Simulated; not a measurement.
# GeN2 (triplet): PBE, r2SCAN, B97M-V, PBE0, B3LYP over vertical spin and charge gaps and displaced geometries, cc-pVDZ, part 3 of 4

Gaussian basis; cc-pVDZ, all electrons in the functionals. The steps go on from the part before.

## (21) PBE0, charge 0, quintet

Input file in.yaml:

```yaml
crystal:
  periodic: [false, false, false]
  atoms:
    - {symbol: Ge, position_ang: [0.000000, 0.000000, 1.679400]}
    - {symbol: N, position_ang: [0.000000, 0.000000, -0.281900]}
    - {symbol: N, position_ang: [0.000000, 0.000000, -1.397500]}
basis:
  gaussian: {orbitals: cc-pVDZ}
magnetization: {spin_polarized: true, initial_magnetization: 4}
hamiltonian: {xc: {name: PBE0}}
output: {forces: true, orbitals: {seedname: orbitals}}
```

The run is started by

```bash
dft run in.yaml --threads 1 --pin off --events-out ev --progress --plain --max-ram 2393MiB
```

The log of the run:

```text
Functional definition: PBE0
  name "PBE0"
  cite "Adamo & Barone, J. Chem. Phys. 110, 6158 (1999) doi:10.1063/1.478522"
  cite "Perdew, Burke & Ernzerhof, Phys. Rev. Lett. 77, 3865 (1996) doi:10.1103/PhysRevLett.77.3865"
  parent pbe
  parameter a = 0.25
  parameter kappa = 0.804
  parameter beta = 0.06672455060314922
  exchange = (1 - a)*pbe_x(kappa = kappa, mu = beta*pi^2/3) + a*exact_x
  correlation = pbe_c(beta = beta)
605 factors; integrals over basis functions are off by at most 5.0e-4 eV
mean field evaluation 1: about -59468.9633 eV, gradient 3.8e1 eV
mean field evaluation 2: about -59351.3195 eV, gradient 1.2e2 eV
mean field evaluation 4: about -59477.7759 eV, gradient 1.6e1 eV
mean field evaluation 8: about -59479.0208 eV, gradient 6.4e-1 eV
mean field evaluation 16: about -59479.1238 eV, gradient 9.7e-4 eV
mean field evaluation 32: about -59477.7429 eV, gradient 9.1e0 eV
mean field -59479.12377133 eV, -2185.8174821983 hartree, gradient 3.4e-6 eV, S^2 6.006079; 3 other end points of the search recorded, 0 dependent functions left out
the calculation of the forces begins
reference -59479.12379138 eV, -2185.8174829352 hartree; 25, 21 occupied and 30, 34 virtual orbitals, 605 factors
Total energy: -59479.12379138 eV, -2185.8174829352 hartree
Atom 0 at     0.000000     0.000000     1.679400 Å, force    -0.000000     0.000000    -1.607556 eV/Å
Atom 1 at     0.000000     0.000000    -0.281900 Å, force     0.000000    -0.000000    11.714817 eV/Å
Atom 2 at     0.000000     0.000000    -1.397500 Å, force    -0.000000     0.000000   -10.107261 eV/Å
Dipole moment:     0.000000     0.000000     0.674139 e Å
```

Wall time 4.1 s (1 thread of Arm Neoverse V1, shared host).

From the report: ⟨S²⟩ of the determinant 6.006 (pure quintet: 6.00).

From charge 0, triplet: +6.493 eV.

The fields below are evaluated on a grid from the run's orbitals.

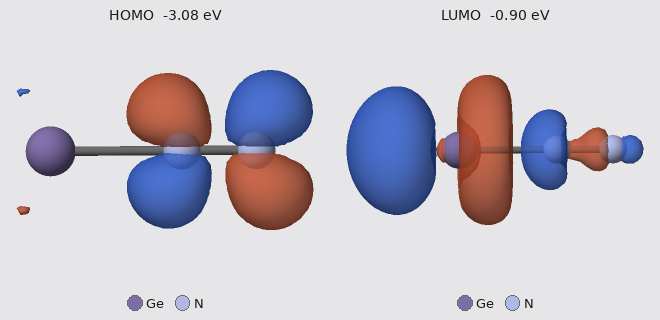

PBE0/cc-pVDZ orbitals (alpha spin) near the gap, drawn at the value that encloses 70 % of each; the two colours are the two signs.

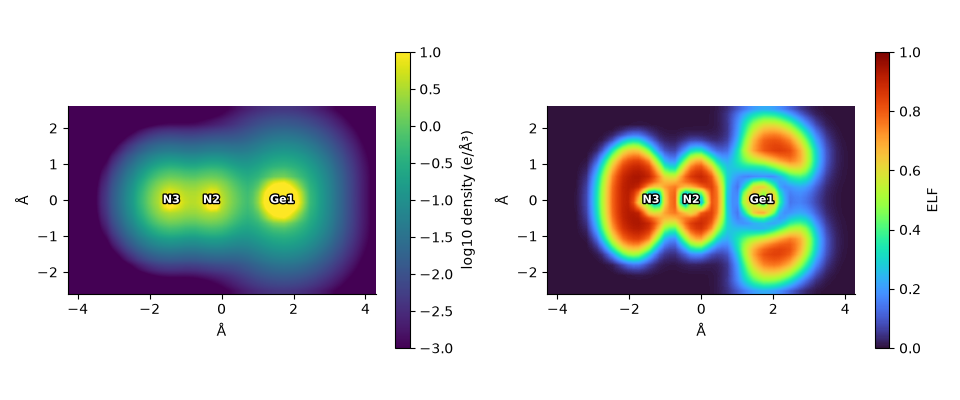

Density (left) and ELF (right) in a plane through or near 3 of the atoms.

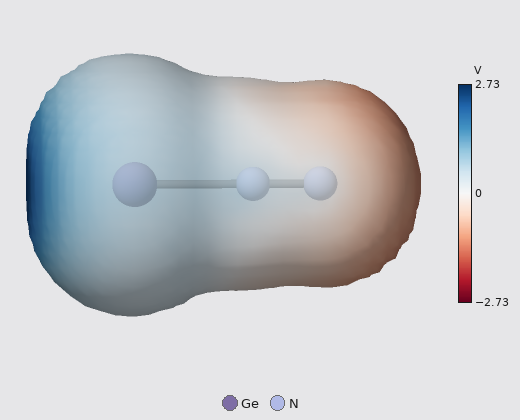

The potential that a unit positive charge feels on the 0.002 e/bohr³ surface, from -1.22 V near N3 to 2.73 V near Ge1.

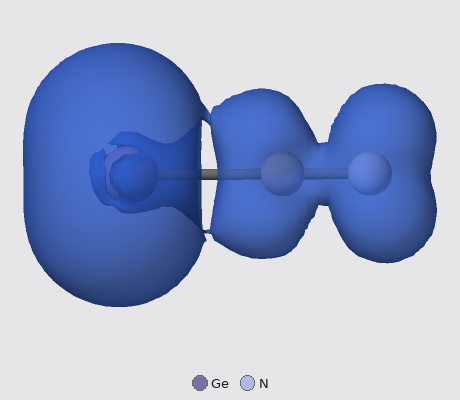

Spin density at ±0.05 e/Å³ (alpha excess blue, beta excess red).

## (22) PBE0, charge 1, doublet

in.yaml, as its differences from that of step 21:

```diff
@@ -8,4 +8,5 @@
   gaussian: {orbitals: cc-pVDZ}
-magnetization: {spin_polarized: true, initial_magnetization: 4}
+total_charge: 1
+magnetization: {spin_polarized: true, initial_magnetization: 1}
 hamiltonian: {xc: {name: PBE0}}
-output: {forces: true, orbitals: {seedname: orbitals}}
+output: {orbitals: {seedname: orbitals}}
```

The command is unchanged.

The log of the run, shortened:

```text
Functional definition: PBE0
  name "PBE0"
  cite "Adamo & Barone, J. Chem. Phys. 110, 6158 (1999) doi:10.1063/1.478522"
  cite "Perdew, Burke & Ernzerhof, Phys. Rev. Lett. 77, 3865 (1996) doi:10.1103/PhysRevLett.77.3865"
  parent pbe
[...]
605 factors; integrals over basis functions are off by at most 5.0e-4 eV
[...]
mean field -59477.72439500 eV, -2185.7660560666 hartree, gradient 7.2e-5 eV, S^2 0.756946; 0 other end points of the search recorded, 0 dependent functions left out
reference -59477.72441289 eV, -2185.7660567240 hartree; 23, 22 occupied and 32, 33 virtual orbitals, 605 factors
Total energy: -59477.72441289 eV, -2185.7660567240 hartree
```

It took 2.5 s on 1 thread of Arm Neoverse V1, shared host.

From the report: ⟨S²⟩ of the determinant 0.757 (pure doublet: 0.75).

From charge 0, triplet: +7.892 eV.

The fields below are evaluated on a grid from the run's orbitals.

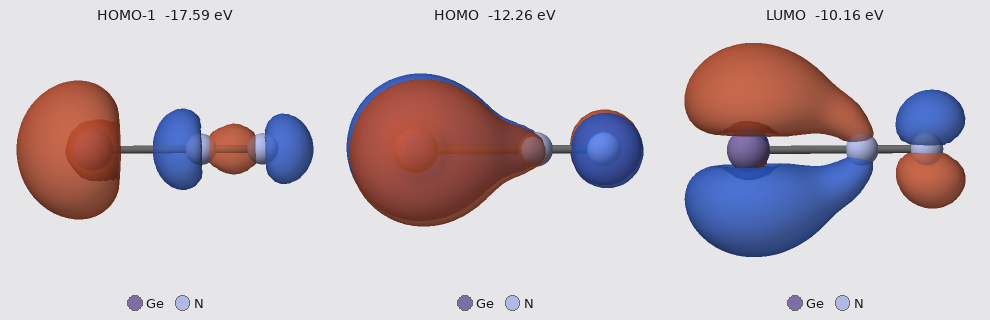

PBE0/cc-pVDZ orbitals (alpha spin) near the gap, drawn at the value that encloses 70 % of each; the two colours are the two signs.

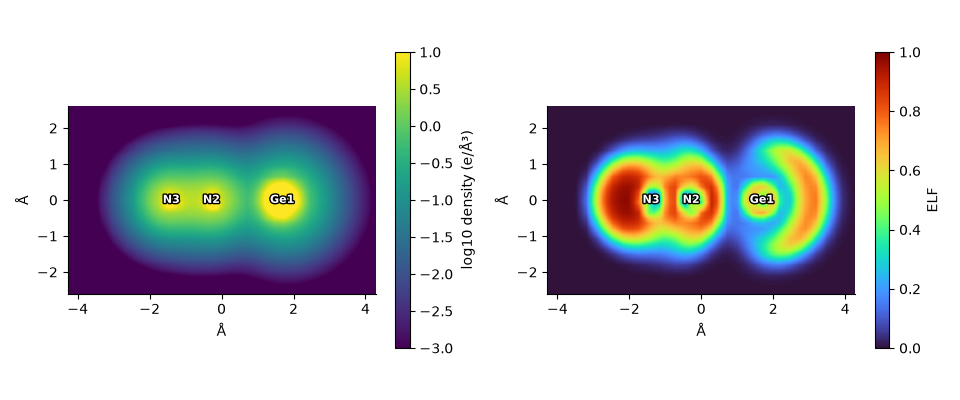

Density (left) and ELF (right) in a plane through or near 3 of the atoms.

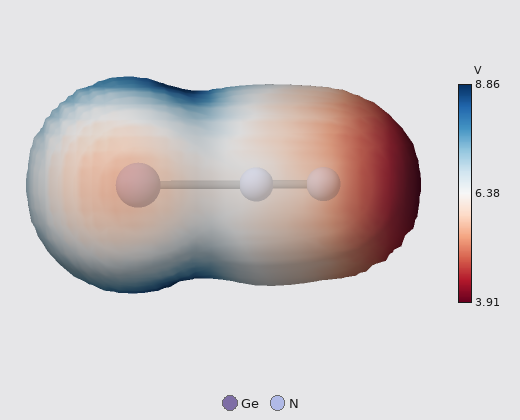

The potential that a unit positive charge feels on the 0.002 e/bohr³ surface, from 3.91 V near N3 to 8.86 V near Ge1.

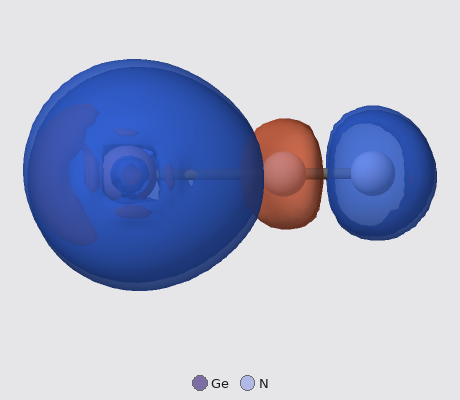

Spin density at ±0.01 e/Å³ (alpha excess blue, beta excess red).

## (23) PBE0, charge 1, quartet

in.yaml, as its differences from that of step 22:

```diff
@@ -9,4 +9,4 @@
 total_charge: 1
-magnetization: {spin_polarized: true, initial_magnetization: 1}
+magnetization: {spin_polarized: true, initial_magnetization: 3}
 hamiltonian: {xc: {name: PBE0}}
-output: {orbitals: {seedname: orbitals}}
+output: {forces: true, orbitals: {seedname: orbitals}}
```

Same command.

The log of the run:

```text
Functional definition: PBE0
  name "PBE0"
  cite "Adamo & Barone, J. Chem. Phys. 110, 6158 (1999) doi:10.1063/1.478522"
  cite "Perdew, Burke & Ernzerhof, Phys. Rev. Lett. 77, 3865 (1996) doi:10.1103/PhysRevLett.77.3865"
  parent pbe
  parameter a = 0.25
  parameter kappa = 0.804
  parameter beta = 0.06672455060314922
  exchange = (1 - a)*pbe_x(kappa = kappa, mu = beta*pi^2/3) + a*exact_x
  correlation = pbe_c(beta = beta)
605 factors; integrals over basis functions are off by at most 5.0e-4 eV
mean field evaluation 1: about -59438.5993 eV, gradient 6.5e1 eV
mean field evaluation 2: about -59106.0800 eV, gradient 1.8e2 eV
mean field evaluation 4: about -59471.3472 eV, gradient 1.6e1 eV
mean field evaluation 8: about -59473.5453 eV, gradient 4.8e-1 eV
mean field evaluation 16: about -59473.6592 eV, gradient 4.8e-3 eV
mean field -59473.65918948 eV, -2185.6166625191 hartree, gradient 6.8e-6 eV, S^2 3.756451; 0 other end points of the search recorded, 0 dependent functions left out
the calculation of the forces begins
reference -59473.65920826 eV, -2185.6166632093 hartree; 24, 21 occupied and 31, 34 virtual orbitals, 605 factors
Total energy: -59473.65920826 eV, -2185.6166632093 hartree
Atom 0 at     0.000000     0.000000     1.679400 Å, force    -0.000000     0.000000    -1.569368 eV/Å
Atom 1 at     0.000000     0.000000    -0.281900 Å, force    -0.000000    -0.000000     1.327664 eV/Å
Atom 2 at     0.000000     0.000000    -1.397500 Å, force     0.000000     0.000000     0.241704 eV/Å
Dipole moment:     0.000000     0.000000     0.155353 e Å
```

Run time: 2.8 s. Hardware: 1 thread of Arm Neoverse V1, shared host.

From the report: ⟨S²⟩ of the determinant 3.756 (pure quartet: 3.75).

From charge 0, triplet: +11.958 eV.

The fields below are evaluated on a grid from the run's orbitals.

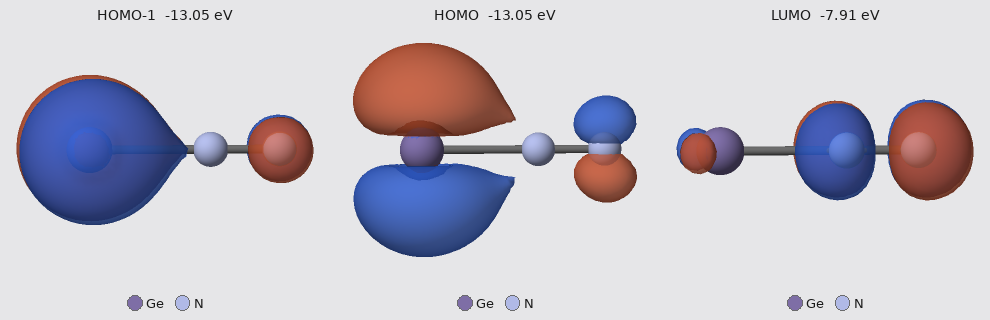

Frontier orbitals at PBE0/cc-pVDZ (alpha spin); each surface holds 70 % of the orbital's density, blue and red mark the sign.

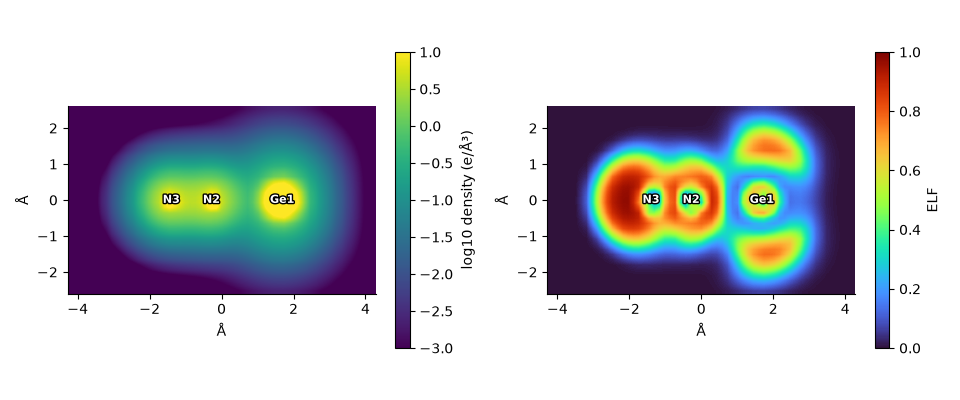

Density (left) and ELF (right) in a plane through or near 3 of the atoms.

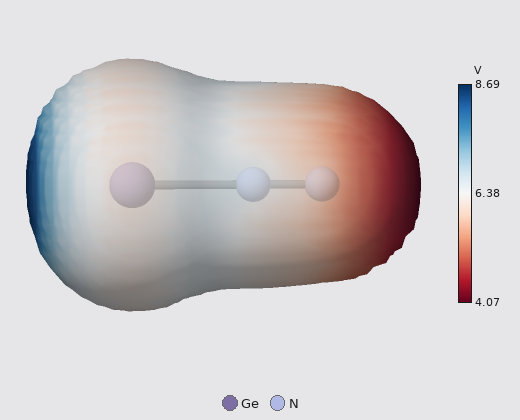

Electrostatic potential on the surface of density 0.002 e/bohr³; red is low, blue high. It runs from 4.07 V near N3 to 8.69 V near Ge1.

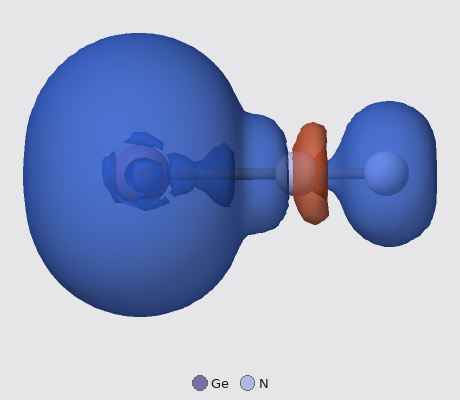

Spin density at ±0.03 e/Å³ (alpha excess blue, beta excess red).

## (24) PBE0, displaced geometry v1

Input file in.yaml:

```yaml
crystal:
  periodic: [false, false, false]
  atoms:
    - {symbol: Ge, position_ang: [-0.015433, -0.009008, 1.701040]}
    - {symbol: N, position_ang: [-0.016266, -0.025151, -0.271413]}
    - {symbol: N, position_ang: [0.031698, 0.034159, -1.429627]}
basis:
  gaussian: {orbitals: cc-pVDZ}
magnetization: {spin_polarized: true, initial_magnetization: 2}
hamiltonian: {xc: {name: PBE0}}
output: {forces: true, orbitals: {seedname: orbitals}}
```

Same command.

The log of the run:

```text
Functional definition: PBE0
  name "PBE0"
  cite "Adamo & Barone, J. Chem. Phys. 110, 6158 (1999) doi:10.1063/1.478522"
  cite "Perdew, Burke & Ernzerhof, Phys. Rev. Lett. 77, 3865 (1996) doi:10.1103/PhysRevLett.77.3865"
  parent pbe
  parameter a = 0.25
  parameter kappa = 0.804
  parameter beta = 0.06672455060314922
  exchange = (1 - a)*pbe_x(kappa = kappa, mu = beta*pi^2/3) + a*exact_x
  correlation = pbe_c(beta = beta)
605 factors; integrals over basis functions are off by at most 7.1e-4 eV
mean field evaluation 1: about -59477.6346 eV, gradient 3.3e1 eV
mean field evaluation 2: about -59398.3433 eV, gradient 1.1e2 eV
mean field evaluation 4: about -59485.0489 eV, gradient 8.0e0 eV
mean field evaluation 8: about -59485.4621 eV, gradient 3.8e-1 eV
mean field evaluation 16: about -59485.5546 eV, gradient 4.5e-4 eV
mean field -59485.55464043 eV, -2186.0538122786 hartree, gradient 5.5e-5 eV, S^2 2.021266; 0 other end points of the search recorded, 0 dependent functions left out
the calculation of the forces begins
reference -59485.55465893 eV, -2186.0538129586 hartree; 24, 22 occupied and 31, 33 virtual orbitals, 605 factors
Total energy: -59485.55465893 eV, -2186.0538129586 hartree
Atom 0 at    -0.015433    -0.009008     1.701040 Å, force    -0.025100    -0.037164    -0.201659 eV/Å
Atom 1 at    -0.016266    -0.025151    -0.271413 Å, force     0.221643     0.288002    -3.515702 eV/Å
Atom 2 at     0.031698     0.034159    -1.429627 Å, force    -0.196543    -0.250838     3.717361 eV/Å
Dipole moment:     0.000018     0.000795     0.101573 e Å
```

Wall time 2.9 s (1 thread of Arm Neoverse V1, shared host).

From the report: ⟨S²⟩ of the determinant 2.021 (pure triplet: 2.00).

From charge 0, triplet: +0.062 eV.

## (25) PBE0, displaced geometry v2

Input file in.yaml:

```yaml
crystal:
  periodic: [false, false, false]
  atoms:
    - {symbol: Ge, position_ang: [0.084376, 0.005225, 1.674398]}
    - {symbol: N, position_ang: [-0.080498, 0.013599, -0.275309]}
    - {symbol: N, position_ang: [-0.003878, -0.018825, -1.399089]}
basis:
  gaussian: {orbitals: cc-pVDZ}
magnetization: {spin_polarized: true, initial_magnetization: 2}
hamiltonian: {xc: {name: PBE0}}
output: {forces: true, orbitals: {seedname: orbitals}}
```

Same command.

The log of the run:

```text
Functional definition: PBE0
  name "PBE0"
  cite "Adamo & Barone, J. Chem. Phys. 110, 6158 (1999) doi:10.1063/1.478522"
  cite "Perdew, Burke & Ernzerhof, Phys. Rev. Lett. 77, 3865 (1996) doi:10.1103/PhysRevLett.77.3865"
  parent pbe
  parameter a = 0.25
  parameter kappa = 0.804
  parameter beta = 0.06672455060314922
  exchange = (1 - a)*pbe_x(kappa = kappa, mu = beta*pi^2/3) + a*exact_x
  correlation = pbe_c(beta = beta)
605 factors; integrals over basis functions are off by at most 5.4e-4 eV
mean field evaluation 1: about -59478.0523 eV, gradient 3.3e1 eV
mean field evaluation 2: about -59408.3981 eV, gradient 1.0e2 eV
mean field evaluation 4: about -59484.6572 eV, gradient 1.4e1 eV
mean field evaluation 8: about -59485.6063 eV, gradient 4.4e-1 eV
mean field evaluation 16: about -59485.6075 eV, gradient 4.7e-4 eV
mean field -59485.60754267 eV, -2186.0557564002 hartree, gradient 6.2e-5 eV, S^2 2.016542; 0 other end points of the search recorded, 0 dependent functions left out
the calculation of the forces begins
reference -59485.60756118 eV, -2186.0557570804 hartree; 24, 22 occupied and 31, 33 virtual orbitals, 605 factors
Total energy: -59485.60756118 eV, -2186.0557570804 hartree
Atom 0 at     0.084376     0.005225     1.674398 Å, force    -0.079085     0.021042     0.275974 eV/Å
Atom 1 at    -0.080498     0.013599    -0.275309 Å, force     0.253003    -0.058005    -0.220534 eV/Å
Atom 2 at    -0.003878    -0.018825    -1.399089 Å, force    -0.173918     0.036963    -0.055440 eV/Å
Dipole moment:     0.003002    -0.000184     0.033283 e Å
```

It took 2.9 s on 1 thread of Arm Neoverse V1, shared host.

From the report: ⟨S²⟩ of the determinant 2.017 (pure triplet: 2.00).

From charge 0, triplet: +0.009 eV.

The fields below are evaluated on a grid from the run's orbitals.

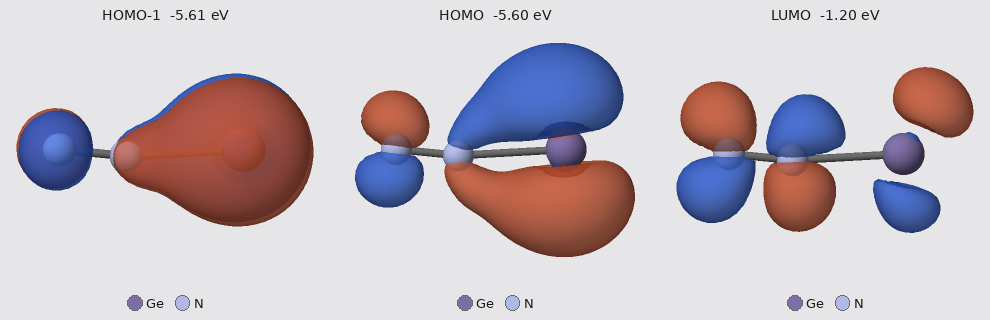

Frontier orbitals at PBE0/cc-pVDZ (alpha spin); each surface holds 70 % of the orbital's density, blue and red mark the sign.

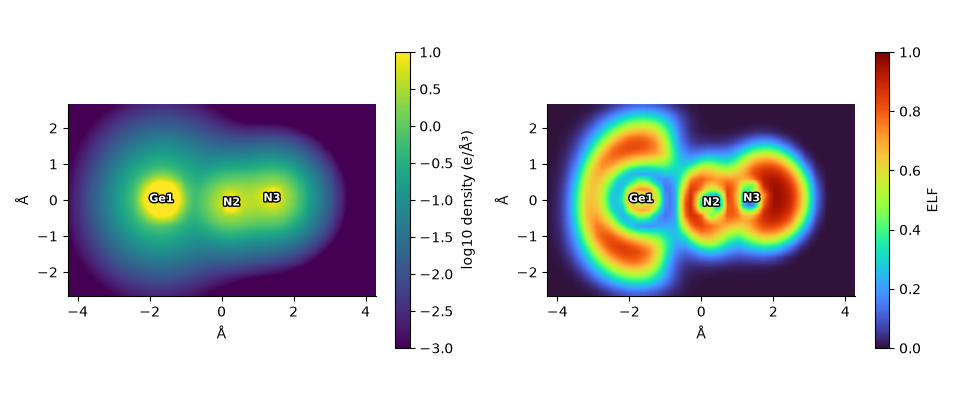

Density (left) and ELF (right) in a plane through or near 3 of the atoms.

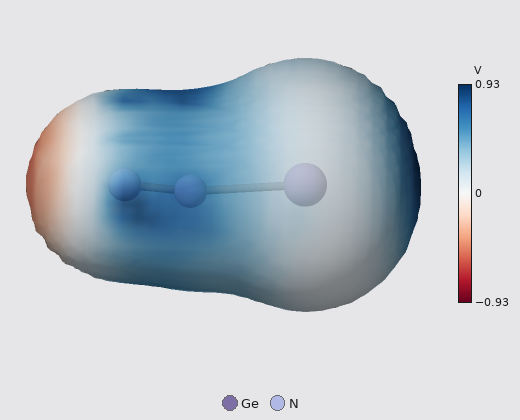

The potential that a unit positive charge feels on the 0.002 e/bohr³ surface, from -0.46 V near N3 to 0.93 V near Ge1.

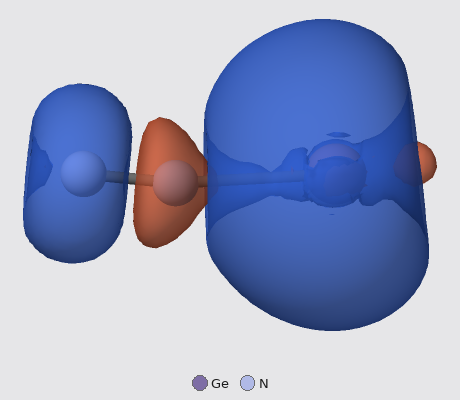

Spin density at ±0.02 e/Å³ (alpha excess blue, beta excess red).

[end of part 3 of 4]
